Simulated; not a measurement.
**BSiHO (triplet): PBE, BLYP, r2SCAN, B97M-V, PBE0, B3LYP over vertical spin and charge gaps, def2-QZVPP**

Aim: run BSiHO (triplet) with these functionals over vertical spin and charge gaps, and hold them against the top wave-function level at the same points.

Method: def2-QZVPP, all electrons in the functionals; program: unnamed code, Gaussian basis.

Plan: PBE, BLYP, r2SCAN, B97M-V, PBE0, B3LYP, at charge 0, triplet; charge 0, singlet; charge 0, quintet; charge 1, doublet; charge 1, quartet.

2 further runs of the same task are left out: 2 set aside as unsound or not needed.

**1. The system**

The geometry is a PBE0/def2-TZVP stationary point (not a proven minimum).

4 atoms, charge 0, spin multiplicity 3.

Atoms are counted from 1 here; the program's logs count them from 0.

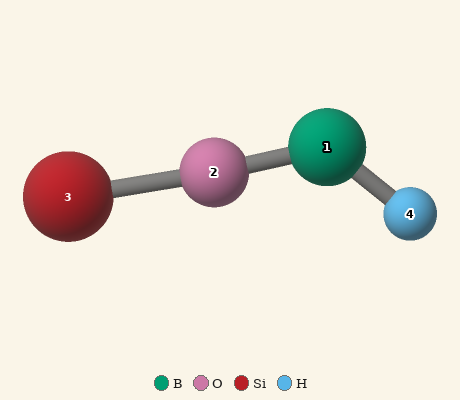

The geometry (boron teal, oxygen pink, silicon red, hydrogen blue); atoms are numbered from 1 in the order of the file.

No dispersion term is added; B97M-V holds VV10 nonlocal correlation. B3LYP takes the VWN-RPA correlation.

The geometry shown and the zero of energy belong to the point charge 0, triplet. The yardstick, UCCSD(T), and other wave-function levels (R restricted, U unrestricted, valence and pair active spaces) come from earlier runs.

**2. PBE, charge 0, triplet**

Input file in.yaml:

```yaml
crystal:
  periodic: [false, false, false]
  atoms:
    - {symbol: B, position_ang: [0.000012, -0.289616, 0.856663]}
    - {symbol: O, position_ang: [-0.000018, -0.171632, -0.439229]}
    - {symbol: Si, position_ang: [0.000003, -0.114843, -2.099559]}
    - {symbol: H, position_ang: [0.000004, 0.576091, 1.682126]}
basis:
  gaussian: {orbitals: "def2-QZVPP.json"}
magnetization: {spin_polarized: true, initial_magnetization: 2}
hamiltonian: {xc: {name: PBE}}
output: {orbitals: {seedname: orbitals}}
```

The run is started by

```bash
$ dft run in.yaml --threads 1 --pin off --events-out ev --progress --plain --max-ram 2393MiB
```

Log (excerpt; [...] marks lines left out):

```text
Functional definition: PBE
  name "PBE"
  cite "Perdew, Burke & Ernzerhof, Phys. Rev. Lett. 77, 3865 (1996) doi:10.1103/PhysRevLett.77.3865"
  parent pbe
[...]
790 factors; their error is unknown
[...]
mean field -10609.68465804 eV, -389.8987196805 hartree, gradient 5.9e-5 eV, S^2 2.014817; 5 other end points of the search recorded, 0 dependent functions left out
reference -10609.68470417 eV, -389.8987213755 hartree; 15, 13 occupied and 199, 201 virtual orbitals, 790 factors
Total energy: -10609.68470417 eV, -389.8987213755 hartree
```

Run time: 12 s. Hardware: 1 thread of Arm Neoverse V1, shared host; peak memory 0.44 GiB.

From the report: ⟨S²⟩ of the determinant 2.015 (pure triplet: 2.00).

**3. PBE, charge 0, singlet**

Changes to in.yaml since step 2:

```diff
@@ -9,3 +9,3 @@
   gaussian: {orbitals: "def2-QZVPP.json"}
-magnetization: {spin_polarized: true, initial_magnetization: 2}
+magnetization: {spin_polarized: true, initial_magnetization: 0}
 hamiltonian: {xc: {name: PBE}}
```

The command is unchanged.

Log (excerpt; [...] marks lines left out):

```text
Functional definition: PBE
  name "PBE"
  cite "Perdew, Burke & Ernzerhof, Phys. Rev. Lett. 77, 3865 (1996) doi:10.1103/PhysRevLett.77.3865"
  parent pbe
[...]
790 factors; their error is unknown
[...]
mean field -10609.52923126 eV, -389.8930078515 hartree, gradient 6.3e-6 eV, S^2 1.010262; 9 other end points of the search recorded, 0 dependent functions left out
reference -10609.52927417 eV, -389.8930094285 hartree; 14, 14 occupied and 200, 200 virtual orbitals, 790 factors
Total energy: -10609.52927417 eV, -389.8930094285 hartree
```

Run time: 40 s. Hardware: 1 thread of Arm Neoverse V1, shared host; peak memory 0.54 GiB.

From the report: ⟨S²⟩ of the determinant 1.010 (pure singlet: 0.00). The determinant is far from a pure spin state, so its energy mixes those of several spin states (harmless only where they are near-degenerate, as at dissociation).

From charge 0, triplet: +15.0 kJ/mol.

**4. PBE, charge 0, quintet**

Changes to in.yaml since step 3:

```diff
@@ -9,3 +9,3 @@
   gaussian: {orbitals: "def2-QZVPP.json"}
-magnetization: {spin_polarized: true, initial_magnetization: 0}
+magnetization: {spin_polarized: true, initial_magnetization: 4}
 hamiltonian: {xc: {name: PBE}}
```

The command is unchanged.

Log (excerpt; [...] marks lines left out):

```text
Functional definition: PBE
  name "PBE"
  cite "Perdew, Burke & Ernzerhof, Phys. Rev. Lett. 77, 3865 (1996) doi:10.1103/PhysRevLett.77.3865"
  parent pbe
[...]
790 factors; their error is unknown
[...]
mean field -10605.59626885 eV, -389.7484741490 hartree, gradient 1.8e-5 eV, S^2 6.003443; 2 other end points of the search recorded, 0 dependent functions left out
reference -10605.59631456 eV, -389.7484758287 hartree; 16, 12 occupied and 198, 202 virtual orbitals, 790 factors
Total energy: -10605.59631456 eV, -389.7484758287 hartree
```

It took 7 s on 1 thread of Arm Neoverse V1, shared host; peak memory 0.3 GiB.

From the report: ⟨S²⟩ of the determinant 6.003 (pure quintet: 6.00).

From charge 0, triplet: +394.5 kJ/mol.

**5. PBE, charge 1, doublet**

Changes to in.yaml since step 4:

```diff
@@ -9,3 +9,4 @@
   gaussian: {orbitals: "def2-QZVPP.json"}
-magnetization: {spin_polarized: true, initial_magnetization: 4}
+total_charge: 1
+magnetization: {spin_polarized: true, initial_magnetization: 1}
 hamiltonian: {xc: {name: PBE}}
```

Launched as before.

Log (excerpt; [...] marks lines left out):

```text
Functional definition: PBE
  name "PBE"
  cite "Perdew, Burke & Ernzerhof, Phys. Rev. Lett. 77, 3865 (1996) doi:10.1103/PhysRevLett.77.3865"
  parent pbe
[...]
790 factors; their error is unknown
[...]
mean field -10602.73234534 eV, -389.6432269010 hartree, gradient 8.2e-6 eV, S^2 0.760536; 3 other end points of the search recorded, 0 dependent functions left out
reference -10602.73239054 eV, -389.6432285623 hartree; 14, 13 occupied and 200, 201 virtual orbitals, 790 factors
Total energy: -10602.73239054 eV, -389.6432285623 hartree
```

It took 10 s on 1 thread of Arm Neoverse V1, shared host; peak memory 0.27 GiB.

From the report: ⟨S²⟩ of the determinant 0.761 (pure doublet: 0.75).

From charge 0, triplet: +670.8 kJ/mol.

**6. PBE, charge 1, quartet**

Changes to in.yaml since step 5:

```diff
@@ -10,3 +10,3 @@
 total_charge: 1
-magnetization: {spin_polarized: true, initial_magnetization: 1}
+magnetization: {spin_polarized: true, initial_magnetization: 3}
 hamiltonian: {xc: {name: PBE}}
```

Same command.

Log (excerpt; [...] marks lines left out):

```text
Functional definition: PBE
  name "PBE"
  cite "Perdew, Burke & Ernzerhof, Phys. Rev. Lett. 77, 3865 (1996) doi:10.1103/PhysRevLett.77.3865"
  parent pbe
[...]
790 factors; their error is unknown
[...]
mean field -10598.94731954 eV, -389.5041297685 hartree, gradient 5.6e-5 eV, S^2 3.762414; 2 other end points of the search recorded, 0 dependent functions left out
reference -10598.94736853 eV, -389.5041315688 hartree; 15, 12 occupied and 199, 202 virtual orbitals, 790 factors
Total energy: -10598.94736853 eV, -389.5041315688 hartree
```

Wall time 9.5 s (1 thread of Arm Neoverse V1, shared host); peak memory 0.4 GiB.

From the report: ⟨S²⟩ of the determinant 3.762 (pure quartet: 3.75).

From charge 0, triplet: +1036.0 kJ/mol.

**7. BLYP, charge 0, triplet**

Changes to in.yaml since step 6:

```diff
@@ -9,5 +9,3 @@
   gaussian: {orbitals: "def2-QZVPP.json"}
-total_charge: 1
-magnetization: {spin_polarized: true, initial_magnetization: 3}
-hamiltonian: {xc: {name: PBE}}
-output: {orbitals: {seedname: orbitals}}
+magnetization: {spin_polarized: true, initial_magnetization: 2}
+hamiltonian: {xc: {name: BLYP}}
```

Same command.

Log (excerpt; [...] marks lines left out):

```text
Functional definition: BLYP
  name "BLYP"
  cite "Becke, Phys. Rev. A 38, 3098 (1988) doi:10.1103/PhysRevA.38.3098"
  cite "Lee, Yang & Parr, Phys. Rev. B 37, 785 (1988) doi:10.1103/PhysRevB.37.785"
[...]
790 factors; their error is unknown
[...]
mean field -10616.71494125 eV, -390.1570778233 hartree, gradient 2.2e-5 eV, S^2 2.009688; 5 other end points of the search recorded, 0 dependent functions left out
reference -10616.71523896 eV, -390.1570887639 hartree; 15, 13 occupied and 199, 201 virtual orbitals, 790 factors
Total energy: -10616.71523896 eV, -390.1570887639 hartree
```

It took 13 s on 1 thread of Arm Neoverse V1, shared host; peak memory 0.43 GiB.

From the report: ⟨S²⟩ of the determinant 2.010 (pure triplet: 2.00).

**8. BLYP, charge 0, singlet**

Changes to in.yaml since step 7:

```diff
@@ -9,3 +9,3 @@
   gaussian: {orbitals: "def2-QZVPP.json"}
-magnetization: {spin_polarized: true, initial_magnetization: 2}
+magnetization: {spin_polarized: true, initial_magnetization: 0}
 hamiltonian: {xc: {name: BLYP}}
```

The command is unchanged.

Log (excerpt; [...] marks lines left out):

```text
Functional definition: BLYP
  name "BLYP"
  cite "Becke, Phys. Rev. A 38, 3098 (1988) doi:10.1103/PhysRevA.38.3098"
  cite "Lee, Yang & Parr, Phys. Rev. B 37, 785 (1988) doi:10.1103/PhysRevB.37.785"
[...]
790 factors; their error is unknown
[...]
mean field -10616.60210131 eV, -390.1529310319 hartree, gradient 3.8e-6 eV, S^2 1.007702; 7 other end points of the search recorded, 0 dependent functions left out
reference -10616.60239686 eV, -390.1529418929 hartree; 14, 14 occupied and 200, 200 virtual orbitals, 790 factors
Total energy: -10616.60239686 eV, -390.1529418929 hartree
```

Run time: 36 s. Hardware: 1 thread of Arm Neoverse V1, shared host; peak memory 0.53 GiB.

From the report: ⟨S²⟩ of the determinant 1.008 (pure singlet: 0.00). The determinant is far from a pure spin state, so its energy mixes those of several spin states (harmless only where they are near-degenerate, as at dissociation).

From charge 0, triplet: +10.9 kJ/mol.

**9. BLYP, charge 0, quintet**

Changes to in.yaml since step 8:

```diff
@@ -9,3 +9,3 @@
   gaussian: {orbitals: "def2-QZVPP.json"}
-magnetization: {spin_polarized: true, initial_magnetization: 0}
+magnetization: {spin_polarized: true, initial_magnetization: 4}
 hamiltonian: {xc: {name: BLYP}}
```

Same command.

Log (excerpt; [...] marks lines left out):

```text
Functional definition: BLYP
  name "BLYP"
  cite "Becke, Phys. Rev. A 38, 3098 (1988) doi:10.1103/PhysRevA.38.3098"
  cite "Lee, Yang & Parr, Phys. Rev. B 37, 785 (1988) doi:10.1103/PhysRevB.37.785"
[...]
790 factors; their error is unknown
[...]
mean field -10612.33844291 eV, -389.9962444757 hartree, gradient 2.0e-5 eV, S^2 6.003029; 1 other end points of the search recorded, 0 dependent functions left out
reference -10612.33873269 eV, -389.9962551249 hartree; 16, 12 occupied and 198, 202 virtual orbitals, 790 factors
Total energy: -10612.33873269 eV, -389.9962551249 hartree
```

It took 7 s on 1 thread of Arm Neoverse V1, shared host; peak memory 0.26 GiB.

From the report: ⟨S²⟩ of the determinant 6.003 (pure quintet: 6.00).

From charge 0, triplet: +422.3 kJ/mol.

**10. BLYP, charge 1, doublet**

Changes to in.yaml since step 9:

```diff
@@ -9,3 +9,4 @@
   gaussian: {orbitals: "def2-QZVPP.json"}
-magnetization: {spin_polarized: true, initial_magnetization: 4}
+total_charge: 1
+magnetization: {spin_polarized: true, initial_magnetization: 1}
 hamiltonian: {xc: {name: BLYP}}
```

Same command.

Log (excerpt; [...] marks lines left out):

```text
Functional definition: BLYP
  name "BLYP"
  cite "Becke, Phys. Rev. A 38, 3098 (1988) doi:10.1103/PhysRevA.38.3098"
  cite "Lee, Yang & Parr, Phys. Rev. B 37, 785 (1988) doi:10.1103/PhysRevB.37.785"
[...]
790 factors; their error is unknown
[...]
mean field -10609.99336415 eV, -389.9100644206 hartree, gradient 2.5e-5 eV, S^2 0.757620; 4 other end points of the search recorded, 0 dependent functions left out
reference -10609.99367008 eV, -389.9100756635 hartree; 14, 13 occupied and 200, 201 virtual orbitals, 790 factors
Total energy: -10609.99367008 eV, -389.9100756635 hartree
```

It took 14 s on 1 thread of Arm Neoverse V1, shared host; peak memory 0.4 GiB.

From the report: ⟨S²⟩ of the determinant 0.758 (pure doublet: 0.75).

From charge 0, triplet: +648.5 kJ/mol.

**11. BLYP, charge 1, quartet**

Changes to in.yaml since step 10:

```diff
@@ -10,3 +10,3 @@
 total_charge: 1
-magnetization: {spin_polarized: true, initial_magnetization: 1}
+magnetization: {spin_polarized: true, initial_magnetization: 3}
 hamiltonian: {xc: {name: BLYP}}
```

The command is unchanged.

Log (excerpt; [...] marks lines left out):

```text
Functional definition: BLYP
  name "BLYP"
  cite "Becke, Phys. Rev. A 38, 3098 (1988) doi:10.1103/PhysRevA.38.3098"
  cite "Lee, Yang & Parr, Phys. Rev. B 37, 785 (1988) doi:10.1103/PhysRevB.37.785"
[...]
790 factors; their error is unknown
[...]
mean field -10605.89274573 eV, -389.7593694734 hartree, gradient 1.0e-5 eV, S^2 3.758670; 2 other end points of the search recorded, 0 dependent functions left out
reference -10605.89305330 eV, -389.7593807762 hartree; 15, 12 occupied and 199, 202 virtual orbitals, 790 factors
Total energy: -10605.89305330 eV, -389.7593807762 hartree
```

It took 11 s on 1 thread of Arm Neoverse V1, shared host; peak memory 0.4 GiB.

From the report: ⟨S²⟩ of the determinant 3.759 (pure quartet: 3.75).

From charge 0, triplet: +1044.2 kJ/mol.

**12. r2SCAN, charge 0, triplet**

Changes to in.yaml since step 11:

```diff
@@ -9,4 +9,3 @@
   gaussian: {orbitals: "def2-QZVPP.json"}
-total_charge: 1
-magnetization: {spin_polarized: true, initial_magnetization: 3}
-hamiltonian: {xc: {name: BLYP}}
+magnetization: {spin_polarized: true, initial_magnetization: 2}
+hamiltonian: {xc: {name: r2SCAN}}
```

Same command.

Log (excerpt; [...] marks lines left out):

```text
Functional definition: r2SCAN
  name "r2SCAN"
  cite "Furness, Kaplan, Ning, Perdew & Sun, J. Phys. Chem. Lett. 11, 8208 (2020) doi:10.1021/acs.jpclett.0c02405"
  cite "Furness, Kaplan, Ning, Perdew & Sun, J. Phys. Chem. Lett. 11, 9248 (2020) doi:10.1021/acs.jpclett.0c03077"
  parent r2scan
[...]
790 factors; their error is unknown
[...]
mean field -10614.67184139 eV, -390.0819952882 hartree, gradient 4.7e-5 eV, S^2 2.027952; 4 other end points of the search recorded, 0 dependent functions left out
reference -10614.67186084 eV, -390.0819960028 hartree; 15, 13 occupied and 199, 201 virtual orbitals, 790 factors
Total energy: -10614.67186084 eV, -390.0819960028 hartree
```

Wall time 22 s (1 thread of Arm Neoverse V1, shared host); peak memory 0.45 GiB.

From the report: ⟨S²⟩ of the determinant 2.028 (pure triplet: 2.00).

**13. r2SCAN, charge 0, singlet**

Changes to in.yaml since step 12:

```diff
@@ -9,3 +9,3 @@
   gaussian: {orbitals: "def2-QZVPP.json"}
-magnetization: {spin_polarized: true, initial_magnetization: 2}
+magnetization: {spin_polarized: true, initial_magnetization: 0}
 hamiltonian: {xc: {name: r2SCAN}}
```

Same command.

Log (excerpt; [...] marks lines left out):

```text
Functional definition: r2SCAN
  name "r2SCAN"
  cite "Furness, Kaplan, Ning, Perdew & Sun, J. Phys. Chem. Lett. 11, 8208 (2020) doi:10.1021/acs.jpclett.0c02405"
  cite "Furness, Kaplan, Ning, Perdew & Sun, J. Phys. Chem. Lett. 11, 9248 (2020) doi:10.1021/acs.jpclett.0c03077"
  parent r2scan
[...]
790 factors; their error is unknown
[...]
mean field -10614.55838488 eV, -390.0778258384 hartree, gradient 7.3e-6 eV, S^2 1.021898; 9 other end points of the search recorded, 0 dependent functions left out
reference -10614.55840421 eV, -390.0778265487 hartree; 14, 14 occupied and 200, 200 virtual orbitals, 790 factors
Total energy: -10614.55840421 eV, -390.0778265487 hartree
```

Wall time 73 s (1 thread of Arm Neoverse V1, shared host); peak memory 0.59 GiB.

From the report: ⟨S²⟩ of the determinant 1.022 (pure singlet: 0.00). The determinant is far from a pure spin state, so its energy mixes those of several spin states (harmless only where they are near-degenerate, as at dissociation).

From charge 0, triplet: +10.9 kJ/mol.

**14. r2SCAN, charge 0, quintet**

Changes to in.yaml since step 13:

```diff
@@ -9,3 +9,3 @@
   gaussian: {orbitals: "def2-QZVPP.json"}
-magnetization: {spin_polarized: true, initial_magnetization: 0}
+magnetization: {spin_polarized: true, initial_magnetization: 4}
 hamiltonian: {xc: {name: r2SCAN}}
```

Same command.

Log (excerpt; [...] marks lines left out):

```text
Functional definition: r2SCAN
  name "r2SCAN"
  cite "Furness, Kaplan, Ning, Perdew & Sun, J. Phys. Chem. Lett. 11, 8208 (2020) doi:10.1021/acs.jpclett.0c02405"
  cite "Furness, Kaplan, Ning, Perdew & Sun, J. Phys. Chem. Lett. 11, 9248 (2020) doi:10.1021/acs.jpclett.0c03077"
  parent r2scan
[...]
790 factors; their error is unknown
[...]
mean field -10611.05565180 eV, -389.9491027718 hartree, gradient 6.6e-5 eV, S^2 6.005863; 0 other end points of the search recorded, 0 dependent functions left out
reference -10611.05567089 eV, -389.9491034734 hartree; 16, 12 occupied and 198, 202 virtual orbitals, 790 factors
Total energy: -10611.05567089 eV, -389.9491034734 hartree
```

It took 12 s on 1 thread of Arm Neoverse V1, shared host; peak memory 0.28 GiB.

From the report: ⟨S²⟩ of the determinant 6.006 (pure quintet: 6.00).

From charge 0, triplet: +348.9 kJ/mol.

**15. r2SCAN, charge 1, doublet**

Changes to in.yaml since step 14:

```diff
@@ -9,3 +9,4 @@
   gaussian: {orbitals: "def2-QZVPP.json"}
-magnetization: {spin_polarized: true, initial_magnetization: 4}
+total_charge: 1
+magnetization: {spin_polarized: true, initial_magnetization: 1}
 hamiltonian: {xc: {name: r2SCAN}}
```

Same command.

Log (excerpt; [...] marks lines left out):

```text
Functional definition: r2SCAN
  name "r2SCAN"
  cite "Furness, Kaplan, Ning, Perdew & Sun, J. Phys. Chem. Lett. 11, 8208 (2020) doi:10.1021/acs.jpclett.0c02405"
  cite "Furness, Kaplan, Ning, Perdew & Sun, J. Phys. Chem. Lett. 11, 9248 (2020) doi:10.1021/acs.jpclett.0c03077"
  parent r2scan
[...]
790 factors; their error is unknown
[...]
mean field -10607.65056645 eV, -389.8239681933 hartree, gradient 2.8e-5 eV, S^2 0.772272; 3 other end points of the search recorded, 0 dependent functions left out
reference -10607.65058353 eV, -389.8239688207 hartree; 14, 13 occupied and 200, 201 virtual orbitals, 790 factors
Total energy: -10607.65058353 eV, -389.8239688207 hartree
```

Wall time 19 s (1 thread of Arm Neoverse V1, shared host); peak memory 0.32 GiB.

From the report: ⟨S²⟩ of the determinant 0.772 (pure doublet: 0.75).

From charge 0, triplet: +677.5 kJ/mol.

**16. r2SCAN, charge 1, quartet**

Changes to in.yaml since step 15:

```diff
@@ -10,3 +10,3 @@
 total_charge: 1
-magnetization: {spin_polarized: true, initial_magnetization: 1}
+magnetization: {spin_polarized: true, initial_magnetization: 3}
 hamiltonian: {xc: {name: r2SCAN}}
```

The command is unchanged.

Log (excerpt; [...] marks lines left out):

```text
Functional definition: r2SCAN
  name "r2SCAN"
  cite "Furness, Kaplan, Ning, Perdew & Sun, J. Phys. Chem. Lett. 11, 8208 (2020) doi:10.1021/acs.jpclett.0c02405"
  cite "Furness, Kaplan, Ning, Perdew & Sun, J. Phys. Chem. Lett. 11, 9248 (2020) doi:10.1021/acs.jpclett.0c03077"
  parent r2scan
[...]
790 factors; their error is unknown
[...]
mean field -10604.22982882 eV, -389.6982584041 hartree, gradient 5.5e-5 eV, S^2 3.775529; 2 other end points of the search recorded, 0 dependent functions left out
reference -10604.22984714 eV, -389.6982590771 hartree; 15, 12 occupied and 199, 202 virtual orbitals, 790 factors
Total energy: -10604.22984714 eV, -389.6982590771 hartree
```

It took 17 s on 1 thread of Arm Neoverse V1, shared host; peak memory 0.32 GiB.

From the report: ⟨S²⟩ of the determinant 3.776 (pure quartet: 3.75).

From charge 0, triplet: +1007.5 kJ/mol.

**17. B97M-V, charge 0, triplet**

Changes to in.yaml since step 16:

```diff
@@ -9,4 +9,3 @@
   gaussian: {orbitals: "def2-QZVPP.json"}
-total_charge: 1
-magnetization: {spin_polarized: true, initial_magnetization: 3}
-hamiltonian: {xc: {name: r2SCAN}}
+magnetization: {spin_polarized: true, initial_magnetization: 2}
+hamiltonian: {xc: {name: B97M-V}}
```

Same command.

Log (excerpt; [...] marks lines left out):

```text
Functional definition: B97M-V
  name "B97M-V"
  cite "Mardirossian & Head-Gordon, J. Chem. Phys. 142, 074111 (2015) doi:10.1063/1.4907719"
  cite "Becke, J. Chem. Phys. 107, 8554 (1997) doi:10.1063/1.475007"
  cite "Vydrov & Van Voorhis, J. Chem. Phys. 133, 244103 (2010) doi:10.1063/1.3521275"
  # Of w^i u^j: cxij and so on, Table III.
[...]
  gx(w, u) = cx00 + cx01*u + cx02*u^2 + (cx10 + cx11*u)*w
[...]
  gos(w, u) = cos00 + cos01*u + cos03*u^3 + cos10*w + cos32*w^3*u^2
[...]
      + integral(e_c_pw_mod_opposite_spin*gos(b97_w_opposite, b97_u_opposite)) + vv10(b, c)
790 factors; their error is unknown
[...]
mean field -10614.41058359 eV, -390.0723942409 hartree, gradient 3.5e-5 eV, S^2 2.018237; 4 other end points of the search recorded, 0 dependent functions left out
reference -10614.41065023 eV, -390.0723966901 hartree; 15, 13 occupied and 199, 201 virtual orbitals, 790 factors
Total energy: -10614.41065023 eV, -390.0723966901 hartree
```

It took 34 s on 1 thread of Arm Neoverse V1, shared host; peak memory 0.52 GiB.

From the report: ⟨S²⟩ of the determinant 2.018 (pure triplet: 2.00).

**18. B97M-V, charge 0, singlet**

Changes to in.yaml since step 17:

```diff
@@ -9,3 +9,3 @@
   gaussian: {orbitals: "def2-QZVPP.json"}
-magnetization: {spin_polarized: true, initial_magnetization: 2}
+magnetization: {spin_polarized: true, initial_magnetization: 0}
 hamiltonian: {xc: {name: B97M-V}}
```

Same command.

Log (excerpt; [...] marks lines left out):

```text
Functional definition: B97M-V
  name "B97M-V"
  cite "Mardirossian & Head-Gordon, J. Chem. Phys. 142, 074111 (2015) doi:10.1063/1.4907719"
  cite "Becke, J. Chem. Phys. 107, 8554 (1997) doi:10.1063/1.475007"
  cite "Vydrov & Van Voorhis, J. Chem. Phys. 133, 244103 (2010) doi:10.1063/1.3521275"
  # Of w^i u^j: cxij and so on, Table III.
[...]
  gx(w, u) = cx00 + cx01*u + cx02*u^2 + (cx10 + cx11*u)*w
[...]
  gos(w, u) = cos00 + cos01*u + cos03*u^3 + cos10*w + cos32*w^3*u^2
[...]
      + integral(e_c_pw_mod_opposite_spin*gos(b97_w_opposite, b97_u_opposite)) + vv10(b, c)
790 factors; their error is unknown
[...]
mean field -10614.21732845 eV, -390.0652922457 hartree, gradient 5.4e-6 eV, S^2 1.008913; 9 other end points of the search recorded, 0 dependent functions left out
reference -10614.21739193 eV, -390.0652945785 hartree; 14, 14 occupied and 200, 200 virtual orbitals, 790 factors
Total energy: -10614.21739193 eV, -390.0652945785 hartree
```

It took 2.6 min on 1 thread of Arm Neoverse V1, shared host; peak memory 0.68 GiB.

From the report: ⟨S²⟩ of the determinant 1.009 (pure singlet: 0.00). The determinant is far from a pure spin state, so its energy mixes those of several spin states (harmless only where they are near-degenerate, as at dissociation).

From charge 0, triplet: +18.6 kJ/mol.

(Continued in part 2 of 2.)
